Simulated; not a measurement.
# BSiGeH (triplet): one geometry, many settings

Aim: run BSiGeH (triplet) at one geometry under a spread of methods and options, and see what each costs and gives.

Method: the settings change from run to run; program: unnamed code, Gaussian basis.

18 further runs of the same task are left out: 4 that didn't finish, 14 set aside as unsound or not needed.

### 1 What is computed

The geometry is a PBE0/def2-TZVP stationary point (not a proven minimum) of the parent state, kept for this charge and spin. No spin-orbit coupling is included. The filled d shell of Ge may be among the frozen orbitals whatever the setting's name suggests; the logs give the count.

4 atoms, charge 0, spin multiplicity 3.

Atoms are counted from 1 here; the program's logs count them from 0.

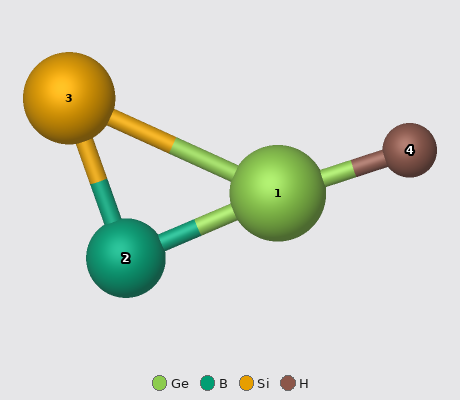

The structure; germanium green, boron teal, silicon amber, hydrogen brown; atoms are numbered from 1 in the order of the file.

### 2 NEVPT2(4,6)/6-31G

Contents of in.yaml:

```yaml
crystal:
  periodic: [false, false, false]
  atoms:
    - {symbol: Ge, position_ang: [0.000000, -0.055980, 0.745454]}
    - {symbol: B, position_ang: [0.000000, 1.181124, -0.592218]}
    - {symbol: Si, position_ang: [0.000000, -0.274288, -1.770241]}
    - {symbol: H, position_ang: [0.000000, -0.991342, 1.955236]}
basis:
  gaussian: {orbitals: 6-31G}
magnetization: {spin_polarized: false, initial_magnetization: 2}
correlation: {method: sc_nevpt2, electrons: outside_noble_gas, active_space: {window: {electrons: 4, orbitals: 6}}}
output: {forces: true}
```

The run is started by

```
$ dft run in.yaml --threads 1 --pin off --events-out ev --progress --plain --max-ram 2393MiB
```

The log of the run (excerpt; [...] marks lines left out):

```text
Functional definition: HF
  name "HF"
  cite "Fock, Z. Phys. 61, 126 (1930) doi:10.1007/BF01340294"
  parent pbe
[...]
548 factors; integrals over basis functions are off by at most 3.9e-4 eV
[...]
mean field -65006.84224452 eV, -2388.9573892658 hartree, gradient 2.7e-6 eV, S^2 2.000000; 18 other end points of the search recorded, 0 dependent functions left out
reference -65006.84224452 eV, -2388.9573892658 hartree; 27, 25 occupied and 26, 28 virtual orbitals, 548 factors
state -65007.70146391 eV, -2388.9889649961 hartree
state -65007.70146391 eV, -2388.9889649961 hartree; corrected -65010.99349826 eV, -2389.1099450269 hartree
[...]
Total energy: -65010.99349826 eV, -2389.1099450269 hartree
Atom 0 at     0.000000    -0.055980     0.745454 Å, force     0.000000    -3.707717     1.919479 eV/Å
Atom 1 at     0.000000     1.181124    -0.592218 Å, force    -0.000000     5.437877    -2.446210 eV/Å
Atom 2 at     0.000000    -0.274288    -1.770241 Å, force    -0.000000    -1.646611     0.398993 eV/Å
Atom 3 at     0.000000    -0.991342     1.955236 Å, force     0.000000    -0.083548     0.127737 eV/Å
Dipole moment:    -0.000000    -0.182920     0.210645 e Å
```

Run time: 9.5 s. Hardware: 1 thread of Arm Neoverse V2, shared host; peak memory 0.25 GiB.

From the report: 117 determinants; active occupations 1.89, 1.01, 0.97, 0.08, 0.04, 0.02.

### 3 CCSD(T) on ROHF/cc-pVDZ

in.yaml: that of step 2 with these lines changed.

```diff
@@ -8,5 +8,6 @@
 basis:
-  gaussian: {orbitals: 6-31G}
+  gaussian: {orbitals: cc-pVDZ, fitting: {mean_field: def2-universal-jkfit}}
 magnetization: {spin_polarized: false, initial_magnetization: 2}
-correlation: {method: sc_nevpt2, electrons: outside_noble_gas, active_space: {window: {electrons: 4, orbitals: 6}}}
+hamiltonian: {pseudopotentials: {relativity: none}}
+correlation: {method: ccsd_t, electrons: outside_noble_gas, diis_vectors: 1}
 output: {forces: true}
```

The command is unchanged.

The log of the run (excerpt; [...] marks lines left out):

```text
Functional definition: HF
  name "HF"
  cite "Fock, Z. Phys. 61, 126 (1930) doi:10.1007/BF01340294"
  parent pbe
[...]
487 factors; integrals over basis functions are off by at most 3.3e-1 eV
[...]
mean field -65016.83095569 eV, -2389.3244676308 hartree, gradient 1.6e-6 eV, S^2 2.000000; 20 other end points of the search recorded, 0 dependent functions left out
[...]
determinant -65016.83095569 eV, -2389.3244676308 hartree, with singles and doubles -65024.07104679 eV, -2389.5905360712 hartree
determinant -65016.56776173 eV, -2389.3147954312 hartree, with singles and doubles -65023.49071627 eV, -2389.5692093180 hartree
determinant -65016.22105688 eV, -2389.3020542630 hartree, with singles and doubles -65023.40474190 eV, -2389.5660498182 hartree
determinant -65016.20331661 eV, -2389.3014023199 hartree, with singles and doubles -65023.71678962 eV, -2389.5775173601 hartree
[...]
20 core orbitals not correlated: weight in the atoms' cores, before any rotation towards them, 0.999 or more for the frozen orbitals, at most 0.001 for the correlated occupied ones
reference -65016.83095569 eV, -2389.3244676308 hartree; 7, 5 occupied and 37, 39 virtual orbitals, 487 factors
second order -6.23586735 eV of doubles, -0.10287519 eV of singles
cycle   1  -7.27083721 eV  change    1.8e-7 eV  update   4.0e-6
[...]
cycle  14  -7.27083376 eV  change    3.2e-8 eV  update   1.1e-7
perturbative correction -0.47245349 eV, -0.0173623455 hartree
[...]
Total energy: -65024.57424294 eV, -2389.6090281887 hartree
Atom 0 at     0.000000    -0.055980     0.745454 Å, force    -0.000000    -3.634228     1.519107 eV/Å
Atom 1 at     0.000000     1.181124    -0.592218 Å, force     0.000000     5.133610    -2.521818 eV/Å
Atom 2 at     0.000000    -0.274288    -1.770241 Å, force    -0.000000    -1.392298     0.786009 eV/Å
Atom 3 at     0.000000    -0.991342     1.955236 Å, force     0.000000    -0.107084     0.216702 eV/Å
Dipole moment:    -0.000000    -0.339142     0.196875 e Å
```

Run time: 30 s. Hardware: 1 thread of Arm Neoverse V2, shared host; peak memory 0.25 GiB.

From the report: correlation -7.7433 eV; T1 0.080; largest double amplitude 0.09.

### 4 CCSD on ROHF/cc-pVDZ

Contents of in.yaml:

```yaml
crystal:
  periodic: [false, false, false]
  atoms:
    - {symbol: Ge, position_ang: [0.000000, -0.055980, 0.745454]}
    - {symbol: B, position_ang: [0.000000, 1.181124, -0.592218]}
    - {symbol: Si, position_ang: [0.000000, -0.274288, -1.770241]}
    - {symbol: H, position_ang: [0.000000, -0.991342, 1.955236]}
basis:
  gaussian: {orbitals: cc-pVDZ}
magnetization: {spin_polarized: false, initial_magnetization: 2}
correlation: {method: ccsd, electrons: valence}
scf: {omitted_lower_state_checks: [cluster_reference]}
```

Launched as before.

The log of the run (excerpt; [...] marks lines left out):

```text
Functional definition: HF
  name "HF"
  cite "Fock, Z. Phys. 61, 126 (1930) doi:10.1007/BF01340294"
  parent pbe
[...]
688 factors; integrals over basis functions are off by at most 8.6e-4 eV
[...]
mean field -65016.83288801 eV, -2389.3245386423 hartree, gradient 2.0e-6 eV, S^2 2.000000; 17 other end points of the search recorded, 0 dependent functions left out
15 core orbitals not correlated: weight in the atoms' cores, before any rotation towards them, 1.000 or more for the frozen orbitals, at most 0.000 for the correlated occupied ones
reference -65016.83288801 eV, -2389.3245386423 hartree; 12, 10 occupied and 37, 39 virtual orbitals, 688 factors
second order -6.81305179 eV of doubles, -0.10442649 eV of singles
cycle   1  -7.31608026 eV  change   -4.0e-1 eV  update   1.1e-1
[...]
cycle  16  -7.81237149 eV  change    1.5e-5 eV  update   1.5e-5
Total energy: -65024.64525951 eV, -2389.6116379993 hartree
Checks for a lower state left out: cluster_reference
```

Wall time 8 s (1 thread of Arm Neoverse V2, shared host); peak memory 0.25 GiB.

From the report: correlation -7.8124 eV; T1 0.059; largest double amplitude 0.09.

### 5 BCCD(T) on UHF/6-31G

Contents of in.yaml:

```yaml
crystal:
  periodic: [false, false, false]
  atoms:
    - {symbol: Ge, position_ang: [0.000000, -0.055980, 0.745454]}
    - {symbol: B, position_ang: [0.000000, 1.181124, -0.592218]}
    - {symbol: Si, position_ang: [0.000000, -0.274288, -1.770241]}
    - {symbol: H, position_ang: [0.000000, -0.991342, 1.955236]}
basis:
  gaussian: {orbitals: 6-31G}
magnetization: {spin_polarized: true, initial_magnetization: 2}
correlation: {method: bccd_t, electrons: valence, diis_vectors: 2}
accuracy: high
```

Launched as before.

The log of the run (excerpt; [...] marks lines left out):

```text
Functional definition: HF
  name "HF"
  cite "Fock, Z. Phys. 61, 126 (1930) doi:10.1007/BF01340294"
  parent pbe
[...]
1037 factors; integrals over basis functions are off by at most 4.8e-9 eV
[...]
mean field -65007.04382855 eV, -2388.9647973424 hartree, gradient 1.5e-8 eV, S^2 2.104759; 34 other end points of the search recorded, 0 dependent functions left out
determinant -65007.04382855 eV, -2388.9647973424 hartree, with singles and doubles -65015.63920360 eV, -2389.2806715493 hartree
determinant -65006.96511587 eV, -2388.9619047046 hartree, with singles and doubles -65015.38582916 eV, -2389.2713602102 hartree
determinant -65006.56727530 eV, -2388.9472843333 hartree, with singles and doubles -65014.79005357 eV, -2389.2494658613 hartree
determinant -65006.51773442 eV, -2388.9454637396 hartree, with singles and doubles -65014.71348122 eV, -2389.2466518793 hartree
[...]
determinant -65003.56456942 eV, -2388.8369369278 hartree, with singles and doubles -65012.59089836 eV, -2389.1686483978 hartree
determinant -65007.04382855 eV, -2388.9647973424 hartree, with singles and doubles -65015.65137806 eV, -2389.2811189524 hartree
determinant -65006.96511587 eV, -2388.9619047046 hartree, with singles and doubles -65015.40132955 eV, -2389.2719298392 hartree
15 core orbitals not correlated: weight in the atoms' cores, before any rotation towards them, 1.000 or more for the frozen orbitals, at most 0.000 for the correlated occupied ones
reference -65007.04382855 eV, -2388.9647973424 hartree; 12, 10 occupied and 26, 28 virtual orbitals, 1037 factors
second order -8.12187276 eV of doubles, -0.00000000 eV of singles
cycle   1  -8.58119377 eV  change    2.6e-2 eV  update   3.3e-2
[...]
cycle  69  -8.57481926 eV  change   -1.1e-9 eV  update   1.8e-9
perturbative correction -0.36220748 eV, -0.0133108793 hartree
Total energy: -65015.98085529 eV, -2389.2932270174 hartree
```

It took 62 s on 1 thread of Arm Neoverse V2, shared host; peak memory 0.25 GiB.

From the report: ⟨S²⟩ of the determinant 2.105 (pure triplet: 2.00); correlation -8.9370 eV; largest double amplitude 0.11.

### 6 CCSD/6-31G*

in.yaml: that of step 5 with these lines changed.

```diff
@@ -8,5 +8,7 @@
 basis:
-  gaussian: {orbitals: 6-31G}
-magnetization: {spin_polarized: true, initial_magnetization: 2}
-correlation: {method: bccd_t, electrons: valence, diis_vectors: 2}
+  gaussian: {orbitals: "6-31G*"}
+magnetization: {spin_polarized: false, initial_magnetization: 2}
+hamiltonian: {xc: {name: PBE0}}
+correlation: {method: ccsd, electrons: outside_noble_gas}
 accuracy: high
+scf: {lower_state_search: full}
```

Launched as before.

The log of the run (excerpt; [...] marks lines left out):

```text
Functional definition: PBE0
  name "PBE0"
  cite "Adamo & Barone, J. Chem. Phys. 110, 6158 (1999) doi:10.1063/1.478522"
  cite "Perdew, Burke & Ernzerhof, Phys. Rev. Lett. 77, 3865 (1996) doi:10.1103/PhysRevLett.77.3865"
  parent pbe
[...]
1353 factors; integrals over basis functions are off by at most 4.6e-9 eV
[...]
mean field -65063.12077525 eV, -2391.0255871232 hartree, gradient 2.5e-8 eV, S^2 2.000000; 13 other end points of the search recorded, 0 dependent functions left out
[...]
20 core orbitals not correlated: weight in the atoms' cores, before any rotation towards them, 0.998 or more for the frozen orbitals, at most 0.001 for the correlated occupied ones
reference -65008.58431117 eV, -2389.0214090344 hartree; 7, 5 occupied and 44, 46 virtual orbitals, 1353 factors
second order -6.70564326 eV of doubles, -0.34787233 eV of singles
cycle   1  -6.95520937 eV  change    9.6e-2 eV  update   1.1e-1
[...]
cycle  35  -7.34318406 eV  change  -3.0e-10 eV  update   1.1e-9
Total energy: -65015.92749523 eV, -2389.2912660711 hartree
```

Wall time 67 s (1 thread of Arm Neoverse V2, shared host); peak memory 0.39 GiB.

From the report: correlation -7.3432 eV; T1 0.023; largest double amplitude 0.09. The orbitals are Kohn-Sham ones, so correlation energy and T1 don't compare with those on Hartree-Fock orbitals.

### 7 The runs in one table

| level | correlated | functions | energy (eV) | time |
| --- | --- | --- | --- | --- |
| NEVPT2(4,6)/6-31G | outside noble gas | 53 | -65010.9935 | 9.5 s |
| CCSD(T) on ROHF/cc-pVDZ | outside noble gas | 64 | -65024.5742 | 30 s |
| CCSD on ROHF/cc-pVDZ | valence | 64 | -65024.6453 | 8 s |
| BCCD(T) on UHF/6-31G | valence | 53 | -65015.9809 | 62 s |
| CCSD/6-31G* (on PBE0 orbitals) | outside noble gas | 71 | -65015.9275 | 67 s |

### 8 Summary of results

| quantity | value |
| --- | --- |
| runs | 5 |
| quickest | CCSD on ROHF/cc-pVDZ, 8 s |
| slowest | CCSD/6-31G* (on PBE0 orbitals), 67 s |

**Reading.** Total energies in different bases, with other cores or another treatment of relativity can't be set against each other. CCSD/6-31G* (on PBE0 orbitals) took 8 times as long as CCSD on ROHF/cc-pVDZ; the jobs differ in more than the method.
